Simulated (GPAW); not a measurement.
**Li3As (P6_3/mmc): G0W0 on several meshes in GPAW**

How does the mesh move the gap of Li3As (P6_3/mmc)?

Main program and level: GPAW 26.7.0; LDA and many-body steps on it, plane waves.

The database entry behind the starting cell is an old determination (1937), so it need not match the best structure at ambient conditions.

### 1. Set-up

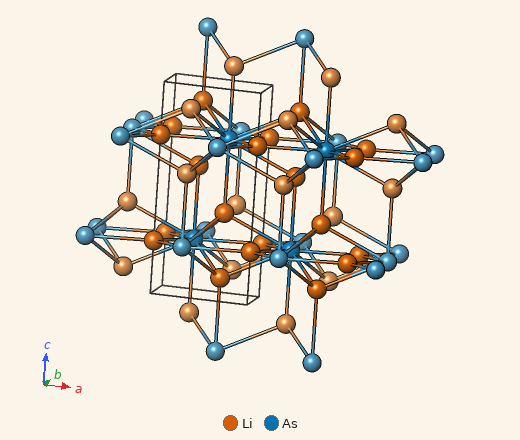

Start, viewed slightly off an axis; lithium orange, arsenic blue. 2×1×1 cells are drawn. Some periodic images of atoms are drawn too.

Structure file:

```
Li As
1.0
     4.38700    0.00000    0.00000
    -2.19350    3.79925    0.00000
     0.00000    0.00000    7.81000
Li As
6 2
Direct
  0.00000 0.00000 0.25000
  0.00000 0.00000 0.75000
  0.33333 0.66667 0.59700
  0.66667 0.33333 0.09700
  0.33333 0.66667 0.90300
  0.66667 0.33333 0.40300
  0.33333 0.66667 0.25000
  0.66667 0.33333 0.75000
```

The cell and positions come from the Crystallography Open Database and are kept as given unless a step says otherwise.

### 2. Empty states on the mesh, 3×3×2 mesh, 448 bands

This step: GPAW 26.7.0; DFT, LDA, plane waves, PAW.

The sums over transitions need many empty states on a uniform mesh; this step solves for them.

run.py reads:

```python
import json
import numpy as np
from gpaw.mpi import world
from gpaw import GPAW

calc = GPAW('gs.gpw').fixed_density(kpts={'size': (3, 3, 2), 'gamma': True},
    parallel={'domain': 1, 'band': 1},
    txt='nscf.txt')
calc.diagonalize_full_hamiltonian(nbands=448)
calc.write('full.gpw', mode='all')
res = {}
kpts = calc.get_ibz_k_points()
res['kpts'] = kpts
res['eigenvalues'] = [calc.get_eigenvalues(kpt=k) for k in range(len(kpts))]
res['n_electrons'] = calc.get_number_of_electrons()

if world.rank == 0:
    with open('result.json', 'w') as f:
        json.dump(res, f, default=lambda x: x.tolist())
```

The run is started by

```sh
$ mpirun -n 4 gpaw python run.py
```

Numbers of over 12 decimals in the logs are rounded to 6 here.

Output:

```text
Diagonalizing LCAO Hamiltonian
Converting LCAO to pw mode
convergence criteria:
- Maximum integral of absolute [eigenst]ate change: 4e-08 eV^2 / valence electron
maximum number of iterations: 100

SCF iterations
|iter     |     time |      energy | eigst |  dens |
|iter:   1|  |             | +0.33 |       |
|iter:   2|  |             | -1.60 |       |
|iter:   3|  |             | -3.06 |       |
[...]
|iter:   7|  |             | -6.17 |       |
|iter:   8|  |             | -6.83 |       |
|iter:   9|  |             | -7.74c|       |
SCF steps: 9
  __  _  _
 | _ |_)|_||  |
 |__||  | ||/\| - 26.7.0

Input parameters:
  mode=PW(ecut=600.0),
  convergence={'density': 1e-06, 'bands': -3},
  gpts=array([25, 25, 45]),
  kpts=MonkhorstPack(size=(3, 3, 2), gamma=True),
  maxiter=100,
  nbands=18,
  occupations=Occupations(name='fermi-dirac', width=0.001, fixmagmom=False),
  parallel={'domain': 1, 'band': 1},
  xc=XC(name='LDA')
Matrix size: 4345x4345
# Writing to full.gpw (mode='all')
  [... matrices ...]

timing:  # [seconds]
  Total: 120.593  # ━━━━━━━━━━━━━━━━━━━━━━━━━━━━━━━━━━━━━━━━━━━━━━━━━━━━━━━━━
```

The job ended after 2.1 min (4 MPI ranks of Arm Neoverse V2, shared host; peak memory 5.5 GiB).

This step gave:

| Quantity | Value |
| --- | --- |
| gap | 0.8110 eV |
| k of the valence top | 0, 0, 0 |
| k of the conduction bottom | 0.3333, 0.3333, 0 |
| least direct gap | 1.736 eV |
| k points computed | 6 |
| lowest point of the top converged band, above the valence top | 121.5008 eV |

On this mesh the gap is 0.811 eV.

### 3. 3×3×2

Now the one-shot GW correction: screening in the RPA, then the self-energy of the levels asked for.

This step: G0W0 on LDA, plane waves, PAW.

run.py reads:

```python
import json
import numpy as np
from gpaw.mpi import world
from gpaw.response.g0w0 import G0W0

gw = G0W0('full.gpw',
    filename='gw',
    kpts=[0, 4],
    bands=(6, 10),
    ecut=78,
    nbands=203,
    integrate_gamma='WS',
    ppa=True)
gw.calculate()
res = {mode: {k: v for k, v in r.items() if k != 'sigma_eskwn'}
       for mode, r in gw.all_results.items()}

if world.rank == 0:
    with open('result.json', 'w') as f:
        json.dump(res, f, default=lambda x: x.tolist())
```

The run is started by

```sh
$ mpirun -n 4 gpaw python run.py
```

Output:

```text
Using integrator: PointIntegrator
FrequencyGridDescriptor(from 0.000+0.000j to 0.000+27.211j eV, 2 points)
Nonperiodic BCs:  [False False False]
Using integrator: PointIntegrator
FrequencyGridDescriptor(from 0.000+0.000j to 0.000+27.211j eV, 2 points)
Nonperiodic BCs:  [False False False]
  ___  _ _ _
 |   || | | |
 | | || | | |
 |__ ||_____|
 |___|

BZ k-points: Symmetries present (total): 12

  [... matrices ...]
18 k-points: 3 x 3 x 2 Monkhorst-Pack grid + [0.000000,0.000000,1/4]
6 k-points in the irreducible part of the Brillouin zone
       k-points in crystal coordinates                weights
   0:     0.00000000    0.00000000    0.00000000          1/18
   1:     0.00000000    0.00000000    0.50000000          1/18
   2:     0.33333333    0.00000000    0.00000000          6/18
   3:     0.33333333    0.00000000    0.50000000          6/18
   4:     0.33333333    0.33333333    0.00000000          2/18
   5:     0.33333333    0.33333333    0.50000000          2/18

Distributing spins, k-points and bands (1 x 2 x 4) over 4 processes
Number of blocks: 1

Quasi particle states:
k-points (IBZ indices): [0, 4]
Band range: (6, 10)
  [... matrices ...]
Computational parameters:
Plane wave cut-off: 78 eV
Number of bands: 203
Coulomb cutoff: None
Broadening: 0.1 eV

fxc modes: GW
Kernel: RPA
Using Godby-Needs plasmon-pole approximation:
  Fitting energy: i*E0, E0 = 1.000 Hartree
Summing all q:

Calculating screened Coulomb potential
No Coulomb truncation
FrequencyGridDescriptor(from 0.000+0.000j to 0.000+27.211j eV, 2 points)
Removing empty qpoint cache files...

Calculating chi0 body with:
    Ground state adapter containing:
    Number of spins: 1
    Number of kpoints: 18
    Number of irreducible kpoints: 6
    Number of completely occupied states: 8
    Number of partially occupied states: 8
    Occupied states memory: 3.433228 M / cpu

    Linear response parametrization:
    q_c: [0.0, 0.0, 0.0]
    Number of frequency points: 2
    Planewave cutoff: 78.0
    Number of bands: 203
    Number of planewaves: 209
    Broadening (eta): 1e-06
    comm.size: 4
    kncomm.size: 4
    blockcomm.size: 1

    Memory estimate of potentially large arrays:
        chi0_wGG: 1.333038 M / cpu
Integrating chi0 body.

Symmetries of q_c:
    Direct symmetries (Uq -> q): 12
    Indirect symmetries (TUq -> q): 0
In total 12 allowed symmetries.

  [... matrices ...]
6 groups of equivalent kpoints. 66.666667% reduction.

Integral kind: response function
Integrating chi0 head and wings.

Symmetries of q_c:
    Direct symmetries (Uq -> q): 12
    Indirect symmetries (TUq -> q): 0
In total 12 allowed symmetries.

  [... matrices ...]
6 groups of equivalent kpoints. 66.666667% reduction.

Integral kind: response function wings

Calculating chi0 body with:
    Ground state adapter containing:
    Number of spins: 1
    Number of kpoints: 18
    Number of irreducible kpoints: 6
    Number of completely occupied states: 8
    Number of partially occupied states: 8
    Occupied states memory: 3.433228 M / cpu

[... the further q-points ...]

Results:
f:      Occupation numbers
eps:     KS-eigenvalues [eV]
vxc:     KS vxc [eV]
exx:     Exact exchange [eV]
sigma:   Self-energies [eV]
dsigma:  Self-energy derivatives
Z:       Renormalization factors
qp:      QP-energies [eV]

k-point 0 (0): (0.000, 0.000, 0.000)                GW
band       f     eps     vxc     exx   sigma  dsigma       Z      qp
                                                                   GW
   6   1.000   2.095 -13.042 -14.829   1.338  -0.301   0.768   1.750
   7   1.000   2.095 -13.042 -14.829   1.338  -0.301   0.768   1.750
   8   0.000   3.831  -9.913  -5.930  -3.421  -0.277   0.783   4.271
   9   0.000   5.525  -9.237  -4.578  -3.882  -0.298   0.771   6.124

k-point 1 (4): (0.333, 0.333, 0.000)                GW
band       f     eps     vxc     exx   sigma  dsigma       Z      qp
                                                                   GW
   6   1.000   0.758 -11.318 -13.489   1.546  -0.317   0.759   0.283
   7   1.000   0.758 -11.318 -13.489   1.546  -0.317   0.759   0.283
   8   0.000   2.906  -7.110  -3.645  -3.161  -0.269   0.788   3.146
   9   0.000   6.796  -9.232  -4.122  -4.291  -0.294   0.773   7.429
```

Run time: 28 s. Hardware: 4 MPI ranks; peak memory 1.6 GiB.

Numbers from this step:

```
G0W0 gap on the points computed              : 1.395 eV
least direct G0W0 gap on the computed points : 2.521 eV
Z at the valence top                         : 0.7684
Z at the conduction bottom                   : 0.7883
starting gap on the mesh                     : 0.8110 eV
k of the valence top                         : 0, 0, 0
k of the conduction bottom                   : 0.3333, 0.3333, 0
```

The gap on the mesh goes from 0.81 eV to 1.40 eV, a correction of +0.58 eV.

### 4. Empty states on the mesh, 3×3×1 mesh, 213 bands

This step: DFT, LDA, plane waves, PAW.

run.py reads:

```python
import json
import numpy as np
from gpaw.mpi import world
from gpaw import GPAW

calc = GPAW('gs.gpw').fixed_density(kpts={'size': (3, 3, 1), 'gamma': True},
    nbands=248,
    convergence={'bands': 213},
    txt='nscf.txt')
calc.write('full.gpw', mode='all')
res = {}
kpts = calc.get_ibz_k_points()
res['kpts'] = kpts
res['eigenvalues'] = [calc.get_eigenvalues(kpt=k) for k in range(len(kpts))]
res['n_electrons'] = calc.get_number_of_electrons()

if world.rank == 0:
    with open('result.json', 'w') as f:
        json.dump(res, f, default=lambda x: x.tolist())
```

The run is started by

```sh
$ mpirun -n 4 gpaw python run.py
```

Output:

```text
Diagonalizing LCAO Hamiltonian
Converting LCAO to pw mode
convergence criteria:
- Maximum integral of absolute [eigenst]ate change: 4e-08 eV^2 / valence electron
maximum number of iterations: 100

SCF iterations
|iter     |     time |      energy | eigst |  dens |
|iter:   1|  |             | +4.73 |       |
|iter:   2|  |             | +3.55 |       |
|iter:   3|  |             | +2.46 |       |
[...]
|iter:  14|  |             | -6.88 |       |
|iter:  15|  |             | -7.38 |       |
|iter:  16|  |             | -7.68c|       |
SCF steps: 16
  __  _  _
 | _ |_)|_||  |
 |__||  | ||/\| - 26.7.0

Input parameters:
  mode=PW(ecut=600.0),
  convergence={'bands': 213},
  gpts=array([25, 25, 45]),
  kpts=MonkhorstPack(size=(3, 3, 1), gamma=True),
  maxiter=100,
  nbands=248,
  occupations=Occupations(name='fermi-dirac', width=0.001, fixmagmom=False),
  parallel={},
  xc=XC(name='LDA')
# Writing to full.gpw (mode='all')
  [... matrices ...]

timing:  # [seconds]
  Total: 0.065  # ━━━━━━━━━━━━━━━━━━━━━━━━━━━━━━━━━━━━━━━━━━━━━━━━━━━━━━━━━━━
```

Wall time 31 s (4 MPI ranks); peak memory 0.78 GiB.

This step gave:

| Property | Result |
| --- | --- |
| gap | 0.8110 eV |
| k of the valence top | 0, 0, 0 |
| k of the conduction bottom | 0.3333, 0.3333, 0 |
| least direct gap | 1.736 eV |
| k points computed | 3 |
| lowest point of the top converged band, above the valence top | 71.0603 eV |

On this mesh the gap is 0.811 eV.

### 5. 3×3×1

This step: G0W0 on LDA, plane waves, PAW.

run.py reads:

```python
import json
import numpy as np
from gpaw.mpi import world
from gpaw.response.g0w0 import G0W0

gw = G0W0('full.gpw',
    filename='gw',
    kpts=[0, 2],
    bands=(6, 10),
    ecut=78,
    nbands=203,
    integrate_gamma='WS',
    ppa=True)
gw.calculate()
res = {mode: {k: v for k, v in r.items() if k != 'sigma_eskwn'}
       for mode, r in gw.all_results.items()}

if world.rank == 0:
    with open('result.json', 'w') as f:
        json.dump(res, f, default=lambda x: x.tolist())
```

The run is started by

```sh
$ mpirun -n 4 gpaw python run.py
```

Output:

```text
Using integrator: PointIntegrator
FrequencyGridDescriptor(from 0.000+0.000j to 0.000+27.211j eV, 2 points)
Nonperiodic BCs:  [False False False]
Using integrator: PointIntegrator
FrequencyGridDescriptor(from 0.000+0.000j to 0.000+27.211j eV, 2 points)
Nonperiodic BCs:  [False False False]
  ___  _ _ _
 |   || | | |
 | | || | | |
 |__ ||_____|
 |___|

BZ k-points: Symmetries present (total): 12

  [... matrices ...]
9 k-points: 3 x 3 x 1 Monkhorst-Pack grid
3 k-points in the irreducible part of the Brillouin zone
       k-points in crystal coordinates                weights
   0:     0.00000000    0.00000000    0.00000000          1/9
   1:     0.33333333    0.00000000    0.00000000          6/9
   2:     0.33333333    0.33333333    0.00000000          2/9

Distributing spins, k-points and bands (1 x 2 x 4) over 4 processes
Number of blocks: 1

Quasi particle states:
k-points (IBZ indices): [0, 2]
Band range: (6, 10)
  [... matrices ...]
Computational parameters:
Plane wave cut-off: 78 eV
Number of bands: 203
Coulomb cutoff: None
Broadening: 0.1 eV

fxc modes: GW
Kernel: RPA
Using Godby-Needs plasmon-pole approximation:
  Fitting energy: i*E0, E0 = 1.000 Hartree
Summing all q:

Calculating screened Coulomb potential
No Coulomb truncation
FrequencyGridDescriptor(from 0.000+0.000j to 0.000+27.211j eV, 2 points)
Removing empty qpoint cache files...

Calculating chi0 body with:
    Ground state adapter containing:
    Number of spins: 1
    Number of kpoints: 9
    Number of irreducible kpoints: 3
    Number of completely occupied states: 8
    Number of partially occupied states: 8
    Occupied states memory: 3.433228 M / cpu

    Linear response parametrization:
    q_c: [0.0, 0.0, 0.0]
    Number of frequency points: 2
    Planewave cutoff: 78.0
    Number of bands: 203
    Number of planewaves: 209
    Broadening (eta): 1e-06
    comm.size: 4
    kncomm.size: 4
    blockcomm.size: 1

    Memory estimate of potentially large arrays:
        chi0_wGG: 1.333038 M / cpu
Integrating chi0 body.

Symmetries of q_c:
    Direct symmetries (Uq -> q): 12
    Indirect symmetries (TUq -> q): 0
In total 12 allowed symmetries.

  [... matrices ...]
3 groups of equivalent kpoints. 66.666667% reduction.

Integral kind: response function
Integrating chi0 head and wings.

Symmetries of q_c:
    Direct symmetries (Uq -> q): 12
    Indirect symmetries (TUq -> q): 0
In total 12 allowed symmetries.

  [... matrices ...]
3 groups of equivalent kpoints. 66.666667% reduction.

Integral kind: response function wings

Calculating chi0 body with:
    Ground state adapter containing:
    Number of spins: 1
    Number of kpoints: 9
    Number of irreducible kpoints: 3
    Number of completely occupied states: 8
    Number of partially occupied states: 8
    Occupied states memory: 3.433228 M / cpu

[... the further q-points ...]

Results:
f:      Occupation numbers
eps:     KS-eigenvalues [eV]
vxc:     KS vxc [eV]
exx:     Exact exchange [eV]
sigma:   Self-energies [eV]
dsigma:  Self-energy derivatives
Z:       Renormalization factors
qp:      QP-energies [eV]

k-point 0 (0): (0.000, 0.000, 0.000)                GW
band       f     eps     vxc     exx   sigma  dsigma       Z      qp
                                                                   GW
   6   1.000   2.095 -13.042 -14.896   1.417  -0.303   0.767   1.760
   7   1.000   2.095 -13.042 -14.896   1.417  -0.303   0.767   1.760
   8   0.000   3.831  -9.913  -5.688  -3.672  -0.285   0.778   4.261
[...]
k-point 1 (2): (0.333, 0.333, 0.000)                GW
band       f     eps     vxc     exx   sigma  dsigma       Z      qp
                                                                   GW
[...]
8   0.000   2.906  -7.110  -3.513  -3.305  -0.274   0.785   3.135
   9   0.000   6.796  -9.232  -4.021  -4.412  -0.302   0.768   7.410
```

Wall time 13 s (4 MPI ranks); peak memory 1.4 GiB; 53 s of CPU time.

This step gave:

```yaml
g0w0_gap_on_the_points_computed: 1.375 eV
least_direct_g0w0_gap_on_the_computed_points: 2.501 eV
z_at_the_valence_top: 0.7674
z_at_the_conduction_bottom: 0.7848
starting_gap_on_the_mesh: 0.8110 eV
k_of_the_valence_top: 0, 0, 0
k_of_the_conduction_bottom: 0.3333, 0.3333, 0
```

Against G0W0 in GPAW (3×3×2 mesh, 203 bands, screening to 78 eV, Godby-Needs plasmon pole), the gap moves by −0.020 eV.

### 6. The runs together

Times are wall times on 4 MPI ranks of Arm Neoverse V2, shared host, good to a factor of about two.

| run | mesh | bands | screening cutoff (eV) | DFT gap (eV) | gap on the mesh (eV) | direct (eV) | time |
| --- | --- | --- | --- | --- | --- | --- | --- |
| 3×3×2 | 3×3×2 | 203 | 78 | 0.811 | 1.395 | 2.521 | 28 s |
| 3×3×1 | 3×3×1 | 203 | 78 | 0.811 | 1.375 | 2.501 | 13 s |

### 7. Results

```
3×3×2        : 1.395 eV
3×3×1        : 1.375 eV
known limits : not at the basis limit; no spin-orbit coupling; coarse k mesh
```

What this shows: 3×3×1: −0.020 eV against 3×3×2. Bands and cutoff are finite, so the gap is not at the basis limit. The miss can reach some tenths of an eV and take either sign; the mesh is an error of its own. These stock PAW sets were not made for GW; the filled d or f shell of As lies in the frozen core, which bears on start and correction. In the G0W0 runs levels were corrected at 2 k points alone, so a gap called «on the mesh» is the least over those, and an edge elsewhere would be missed. The 3×3×2 mesh is coarse for this cell, which bears on the long-range parts of exchange and screening. Mesh or cutoff lie under what a gap needs, so these runs test behaviour and cost; their gaps are not to be quoted. The many-body steps are scalar-relativistic: spin-orbit coupling is not in them.

[Paths, hosts, dates, memory and timing lines, banners, echoed tables and standing remarks are left out of the program output.]

[Logs are printed without paths, hosts, clocks, repeated set-up lines and the standing remarks that a program may print on its own settings, such as how far it seeks lower states.]

[Runs of the session that timed out or met a known fault of the program may be left out.]

[Hosts, paths, dates, database ids (printed as entryN), source tags and the programs' standing remarks are cut or masked in the printed files.]
